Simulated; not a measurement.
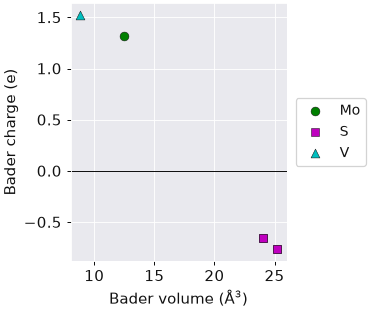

Bader charges of the atoms (positive: electrons lost), against the volumes of their basins.

This input was run:

```
crystal:
  lattice:
    - [3.1769696504, 0.0, 0.0]
    - [-1.5884848252, 2.7513364243, 0.0]
    - [0.0, 0.0, 14.8992977087]
  atoms:
    - { symbol: V, position: [0.0, 0.0, 0.5] }
    - { symbol: Mo, position: [0.0, 0.0, 0.0] }
    - { symbol: S, position: [0.3333333333, 0.6666666667, 0.1050322651] }
    - { symbol: S, position: [0.3333333333, 0.6666666667, 0.5993367859] }
    - { symbol: S, position: [0.3333333333, 0.6666666667, 0.4006632141] }
    - { symbol: S, position: [0.3333333333, 0.6666666667, 0.8949677349] }
basis:
  ecutwfc: 500
kpoints:
  mp_grid: { grid: [12, 12, 4] }
  band_path:
    path:
      - [[0.0, 0.0, 0.0], [0.5, 0.0, 0.0], [0.33333333, 0.33333333, 0.0], [0.0, 0.0, 0.0], [0.0, 0.0, 0.5], [0.5, 0.0, 0.5], [0.33333333, 0.33333333, 0.5], [0.0, 0.0, 0.5]]
      - [[0.5, 0.0, 0.5], [0.5, 0.0, 0.0]]
      - [[0.33333333, 0.33333333, 0.5], [0.33333333, 0.33333333, 0.0]]
    npoints: 14
hamiltonian:
  xc: r2scan
scf:
  occupations: { method: gaussian, width: 0.1 }
  n_extra_bands: 15
output:
  forces: true
  stress: true
  eigenvalues: true
  populations: true
  dos: { projected: true, de: 0.02, nscf_kmesh: { grid: [15, 15, 5] } }
  bader: true
```

Command:
```bash
dft run input.yaml --threads 1 --pin off --max-ram 2560MiB --backend cpu --events-out ev --progress --plain --runs-dir out
```

**Which way does charge flow, and how much?**

The Bader charges are V +1.52 e, Mo +1.32 e and S from −0.76 to −0.66 e. Summed over the cell, V gives up most (1.5 e) and S takes most (2.8 e).

**Which atoms take the most room?**

S has the largest basins, 24.6 Å³ on average, and V the smallest, 8.8 Å³.

The structure is an invented one, so it need not be a known or stable phase.

The r2SCAN single point behind this (6 atoms in its input) took 3.4 min of wall time on one thread of Intel Xeon at 2.7 GHz, with a peak memory of 0.99 GiB. The host was shared, so the time is rough. The program was a development build.
